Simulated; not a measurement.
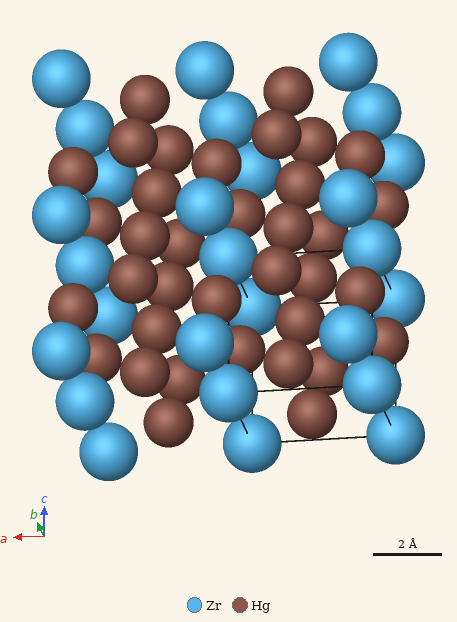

The structure (spheres-only view of the cell of the calculation, repeated 2 × 2 × 2, seen at an oblique angle). An atom can appear more than once, as a periodic image.

**Field-gradient calculation of ZrHg3**

- system: ZrHg3 (4 atoms in the cell)
- method: DFT, PBEsol, all-electron PAW with datasets made for the crystal, scalar-relativistic, no spin polarisation

The structure derives from an entry of the Crystallography Open Database. Its volume is 0.98 times that of the source entry. It belongs to a series of runs on one base structure; here: volume scaled by 0.98, crystal datasets.

**Input**
```yaml
crystal:
  lattice:
    - [4.335902473, 0.0, 0.0]
    - [0.0, 4.335902473, 0.0]
    - [0.0, 0.0, 4.335902473]
  atoms:
    - { symbol: Zr, position: [0.0, 0.0, 0.0] }
    - { symbol: Hg, position: [0.0, 0.5, 0.5] }
    - { symbol: Hg, position: [0.5, 0.0, 0.5] }
    - { symbol: Hg, position: [0.5, 0.5, 0.0] }
kpoints:
  mp_grid: { grid: [8, 8, 8] }
scf:
  occupations: { method: fermi_dirac, width: 0.05 }
hamiltonian:
  xc: pbesol
  pseudopotentials: { kind: all_electron, datasets: crystal }
output:
  forces: true
  stress: true
  eigenvalues: true
  efg: { contact_densities: true }
```

Hardware: 1 thread of Arm Neoverse V1, 24 GiB of memory available, shared host.

Launched with:
```bash
dft run input.yaml --threads 1 --pin off --max-ram 4096MiB --backend cpu --events-out ev --progress --plain --runs-dir out
```

**Log**
```
hamiltonian.pseudopotentials.datasets: crystal makes datasets for this crystal and solves the spheres of its atoms anew in each pass: cutoff 260.0 eV, the density's 1040.0 eV; recipe c12fc32b1f85.33, for an error of 0.50 meV an atom under PBE, 2.0 meV for the cell; an energy difference from a run of another recipe may be off by several times the error for the cell, under r2SCAN by more, where some 0.1 meV an atom stays at smaller errors; Zr in spheres of 1.376 Å, 12 of its electrons in bands; Hg in spheres of 1.376 Å, 20 of its electrons in bands
Zr, Hg: output.efg is read without spin–orbit coupling, which moves field gradients at and beside such atoms by some per cent and up to a factor of two; PAW files take it under magnetization.noncollinear and magnetization.spin_orbit
Engine: dft, aarch64-unknown-linux-gnu
Pseudopotentials: kind: all_electron
Pseudopotential: Zr, paw, valence charge 12, recommended cutoff 260 eV (normal), crystal/all_electron/pbesol/scalar/gaussian/Zr, Koelling and Harmon's equation, gaussian nucleus
Pseudopotential: Hg, paw, valence charge 20, recommended cutoff 260 eV (normal), crystal/all_electron/pbesol/scalar/gaussian/Hg, Koelling and Harmon's equation, gaussian nucleus
Functional definition: PBEsol
  exchange = pbesol_x
  correlation = pbesol_c
Crystal: 4 atoms, lattice volume = 81.515 Å³
Basis set: ecut = 260 eV, 751 PW (Γ), exchange–correlation on 48×48×48 points (8 copies of the dense FFT grid, shifted against one another)
Bands: 44, of which v1, the nominal top of the filled ones, is band 36 counted from 1 (35 counted from 0)
Symmetry: 48 space group operations
Space group: Pm-3m (ITA 221), of the structure as read, at distance tolerance 4.3e-5 Å
k-points: 35 of 512
Non-local potential: Zr, projectors of the file, l = 0: 2, l = 1: 2, l = 2: 2
Non-local potential: Hg, projectors of the file, l = 0: 3, l = 1: 2, l = 2: 2
PAW form: soft (Blöchl's): semilocal exchange-correlation on the pseudo side does not see the compensation charge
PAW one-centre angular grid: Zr, 590 points (default); XC on its mesh's 1891 points in the sphere
PAW one-centre angular grid: Hg, 590 points (default); XC on its mesh's 1813 points in the sphere
Initial density: superposition of atomic densities (neutral atoms: chi_scale 0, normalization atom)
Initial wavefunctions: pseudopotential atomic-orbital guess
Functional: x = pbesol(κ = 0.804, μ = 0.12345679012345678), c = pbesol(β = 0.046)
iter 1 solved again at ethr=6.13e-3 eV; its pass at ethr=1.00e-1 eV (dr2=4.42e0 eV) is discarded
SCF iter   1: F=—  HF=-1698927.131539 eV  |F-HF|=—  |Δ(HF+E_count)|=         —  Δρ=5.31e-2  dr2=4.41e0  ethr=6.13e-3  ⟨swp⟩=2.3  Hψ=7371  notcnv=0
preconditioner: auto → Kerker (q_TF=auto, 2.672 Å⁻¹)  [metal: Δε(μ)=0.011 eV  Ē_g=11.905 eV  σ=0.050 eV  W_gap=0.06  n_scr=26 (ndim 8)  ℏωp=27.9 eV  f_vac=0.000  D(μ)=3.49/eV (n_scr^D=26)]
SCF iter   2: F=—  HF=-1698926.372184 eV  |F-HF|=—  |Δ(HF+E_count)|=   7.59e-1  Δρ=2.80e-2  dr2=1.26e0  ethr=6.13e-3  ⟨swp⟩=2.1  Hψ=3083  notcnv=0
iter 3 solved again at ethr=1.44e-4 eV; its pass at ethr=1.74e-3 eV (dr2=1.04e-1 eV) is discarded
SCF iter   3: F=—  HF=-1698926.000474 eV  |F-HF|=—  |Δ(HF+E_count)|=   3.72e-1  Δρ=8.80e-3  dr2=1.03e-1  ethr=1.44e-4  ⟨swp⟩=2.1  Hψ=6527  notcnv=0  defer=2
SCF iter   4: F=—  HF=-1698926.022090 eV  |F-HF|=—  |Δ(HF+E_count)|=   2.16e-2  Δρ=6.90e-3  dr2=3.69e-2  ethr=1.43e-4  ⟨swp⟩=3.1  Hψ=3763  notcnv=0
SCF iter   5: F=—  HF=-1698926.024136 eV  |F-HF|=—  |Δ(HF+E_count)|=   2.05e-3  Δρ=2.12e-3  dr2=6.55e-3  ethr=5.13e-5  ⟨swp⟩=2.9  Hψ=3140  notcnv=0
SCF iter   6: F=—  HF=-1698926.026390 eV  |F-HF|=—  |Δ(HF+E_count)|=   2.25e-3  Δρ=6.99e-4  dr2=8.42e-4  ethr=9.09e-6  ⟨swp⟩=2.9  Hψ=3312  notcnv=0
SCF iter   7: F=—  HF=-1698926.026337 eV  |F-HF|=—  |Δ(HF+E_count)|=   5.28e-5  Δρ=5.30e-4  dr2=2.65e-4  ethr=1.17e-6  ⟨swp⟩=2.5  Hψ=2861  notcnv=0
SCF iter   8: F=—  HF=-1698926.026284 eV  |F-HF|=—  |Δ(HF+E_count)|=   5.31e-5  Δρ=1.50e-4  dr2=3.48e-5  ethr=3.68e-7  ⟨swp⟩=3.0  Hψ=2960  notcnv=0
SCF iter   9: F=—  HF=-1698926.026137 eV  |F-HF|=—  |Δ(HF+E_count)|=   1.47e-4  Δρ=5.29e-5  dr2=4.78e-6  ethr=4.83e-8  ⟨swp⟩=2.9  Hψ=2874  notcnv=0
SCF iter  10: F=—  HF=-1698926.026137 eV  |F-HF|=—  |Δ(HF+E_count)|=   3.48e-7  Δρ=2.02e-5  dr2=4.67e-7  ethr=6.64e-9  ⟨swp⟩=3.0  Hψ=2942  notcnv=0
SCF iter  11: F=-1698926.026137 eV  HF=-1698926.026137 eV  |F-HF|=7.22e-9  |Δ(HF+E_count)|=   9.20e-8  Δρ=3.35e-6  dr2=1.24e-8  ethr=6.48e-10  ⟨swp⟩=3.0  Hψ=3141  notcnv=0
SCF 1 converged in 11 iterations: F = -1698926.026129 eV  dr2 = 1.24e-8
  Residual-converged pass: ⟨swp⟩=3.2  Hψ=2943  notcnv=0  max |occ|·‖R‖ = 6.6e-6 eV (tolerance 6.7e-6 eV)  dr2=1.20e-8  dr2_onsite=2.38e-9  max |Δocc| = 2.0e-10
  greatest PAW one-centre occupation: 1.000 electrons in one spin orbital (limit 2), on the Hg atom at site 3 (counted from 0), in its partial waves of l = 0
```

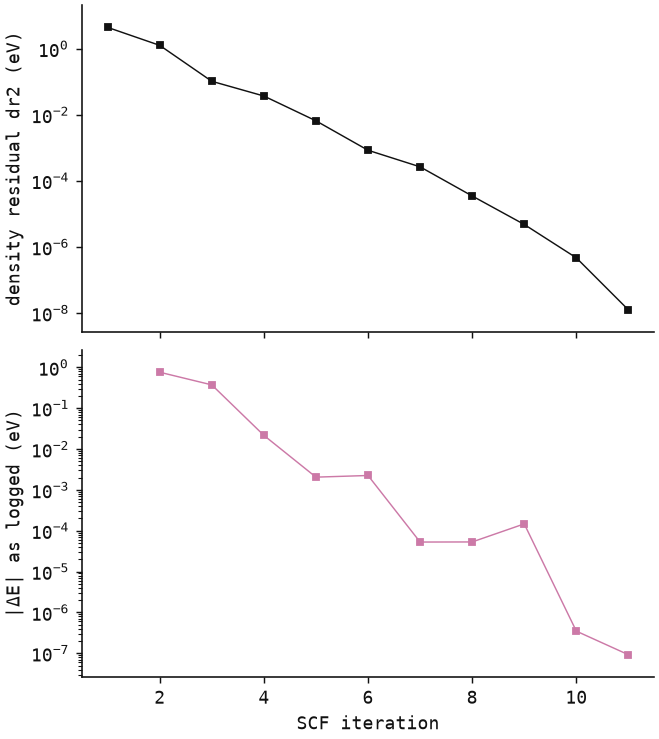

Convergence of the self-consistent field: density residual dr2 and size of the energy change against the SCF iteration. The residual falls at every step.

```
SCF converged after 11 iterations
Free energy (F): -1698926.026129 eV
Harris-Foulkes:  -1698926.026129 eV  (|F-HF|=7.22e-9)
Internal energy: -1698925.994009 eV  (E = F + TS)
E sigma→0 (E₀):  -1698926.010069 eV
Entropy (-TS):   -0.032121 eV (-8.030 meV/atom)
Past the cutoff: the bands carry plane waves up to 1.75 times it, of which those up to 1.5 times it add -0.000396 eV an atom, each by itself; the spheres take 0.000525 eV an atom off the energy for waves past 1.75 times it
By the cutoff:   a pressure is off by up to 0.009 GPa (1.2 times the spheres' own share and the shells' term, over an atom's volume, and 0.004 GPa: a bound that held against runs at twice the plane waves)
Past the cutoffs: a stress includes 0.0001 GPa for waves and charges beyond them, in addition to the slope of what the spheres take
In the spheres:  the bands' charges fall short by 1.2e-6 e at most (sound up to 1e-3)
Fermi energy:    20.647394 eV
--- Per-component energies (eV) ---
  E_band       = -855.700511
  E_kinetic    = 793.210124
  E_local      = -6604.016622  (includes V_loc(G=0)·N_el)
  E_nonlocal   = 598.945571
  E_hartree    = 3356.185132
  E_xc         = -291.053445
  E_vxc        = -379.505055  (∫ρ·V_xc dr)
  E_paw        = -1708758.778513  (= ΣΔE_a)
  E_vpaw       = -24002.664738  (= ΣTr[D̂ρ^β])
  E_ewald      = -10046.453618
  E_smearing   = -0.032121  (= −TS)
  E_closure    = 22025.967362  (closes the sum)
  Σ components = -1698926.026129   (vs F -1698926.026129, Δ=0.00e0)
  The terms above E_closure are by the made datasets' own strengths, without shells solved beside the bands.
--- Forces (eV/Å), atoms counted from 1 ---
  atom   1  Zr     0.00000000     0.00000000     0.00000000
  atom   2  Hg    -0.00000000     0.00000000     0.00000000
  atom   3  Hg    -0.00000000     0.00000000     0.00000000
  atom   4  Hg    -0.00000000    -0.00000000     0.00000000
  max |Σ_I F_I| component: 9.52e-29 eV/Å
--- Stress (GPa, compression-positive) ---
        1.916917       0.000000       0.000000
        0.000000       1.916917       0.000000
        0.000000       0.000000       1.916917
  P = ⅓ Tr σ = 1.9169 GPa (19.169 kbar)
--- PAW observables at the nuclei: V_zz in 10²¹ V/m², potentials from the cell's mean, atoms counted from 1 ---
  atom   1  Zr V_zz =    -0.000000   η = 0.0000   by run symmetry: forbidden
            electrostatic potential = -5930.632974 V   contact ρ = 489762.646564 e/Å³
  atom   2  Hg V_zz =   +19.354762   η = 0.0000   by run symmetry: allowed
            electrostatic potential = -16795.199608 V   contact ρ = 14102785.577406 e/Å³
  atom   3  Hg V_zz =   +19.354762   η = 0.0000   by run symmetry: allowed
            electrostatic potential = -16795.199607 V   contact ρ = 14102785.577414 e/Å³
  atom   4  Hg V_zz =   +19.354762   η = 0.0000   by run symmetry: allowed
            electrostatic potential = -16795.199609 V   contact ρ = 14102785.577443 e/Å³
--- Band table (eV; the first three rows and the last of 35) ---
  k-point 0: bands = ["-94.5262", "-94.5236", "-94.5236", "-42.9285", "-42.9285", "-42.9285", "-42.9097", "-42.9097", "-42.9097", "-42.8725", "-42.8725", "-42.8725", "-28.4860", "-6.5342", "-6.5342", "-6.5342", "10.9446", "12.1435", "12.2591", "12.2591", "12.2591", "12.3712", "12.3712", "13.5953", "13.5953", "13.5953", "14.2742", "14.2742", "14.7174", "14.9560", "14.9560", "14.9560", "19.8062", "19.8062", "20.6784", "20.6784", "20.6784", "22.9211", "22.9211", "22.9211"]
  k-point 1: bands = ["-94.5262", "-94.5237", "-94.5236", "-42.9275", "-42.9275", "-42.9270", "-42.9099", "-42.9099", "-42.9097", "-42.8740", "-42.8732", "-42.8732", "-28.4858", "-6.5396", "-6.5346", "-6.5346", "11.0959", "12.2151", "12.2903", "12.3266", "12.3266", "12.4162", "12.4568", "13.5585", "13.6142", "13.6142", "14.2161", "14.2776", "14.6591", "14.8027", "14.8027", "14.9561", "18.5946", "19.8514", "20.6409", "20.6409", "21.3830", "22.8976", "23.0372", "23.0372"]
  k-point 2: bands = ["-94.5259", "-94.5239", "-94.5236", "-42.9251", "-42.9251", "-42.9230", "-42.9106", "-42.9106", "-42.9097", "-42.8781", "-42.8749", "-42.8749", "-28.4853", "-6.5525", "-6.5356", "-6.5356", "11.5189", "12.3743", "12.4088", "12.5241", "12.5241", "12.5489", "12.6935", "13.4611", "13.6531", "13.6531", "14.0615", "14.2760", "14.4241", "14.4241", "14.4990", "14.9564", "16.9330", "19.9976", "20.4605", "20.4605", "21.8560", "22.8424", "22.9436", "23.5337"]
  k-point 34: bands = ["-94.5245", "-94.5245", "-94.5245", "-42.9323", "-42.9323", "-42.9323", "-42.9246", "-42.8931", "-42.8931", "-42.8931", "-42.8662", "-42.8662", "-28.4836", "-6.5546", "-6.5546", "-6.5546", "12.1076", "12.1076", "12.1076", "12.3008", "13.1485", "13.1485", "13.1485", "13.6670", "13.6670", "13.6670", "13.8508", "13.8508", "14.7616", "14.7616", "14.7616", "18.0254", "18.0254", "18.0254", "18.3398", "19.3587", "19.3587", "19.3587", "22.9778", "22.9778"]
```

**Results in brief**

```tsv
quantity	value
outcome	converged
space group (tolerance 0.01 Å)	Pm-3m (221)
electrons in bands (core shells apart)	72
free energy	−1698926.0261 eV
Fermi energy	20.647 eV
pressure	1.92 GPa
field gradient V_zz (10²¹ V/m²)	Zr 0.0000, Hg 19.35, Hg 19.35, Hg 19.35
largest force (length of the vector)	under 0.001 eV/Å
wall time	26 s
peak memory	0.64 GiB
```

**Remarks**

Warnings of the run: the field gradients leave out spin–orbit coupling. Spin–orbit coupling is left out, which matters for Hg.
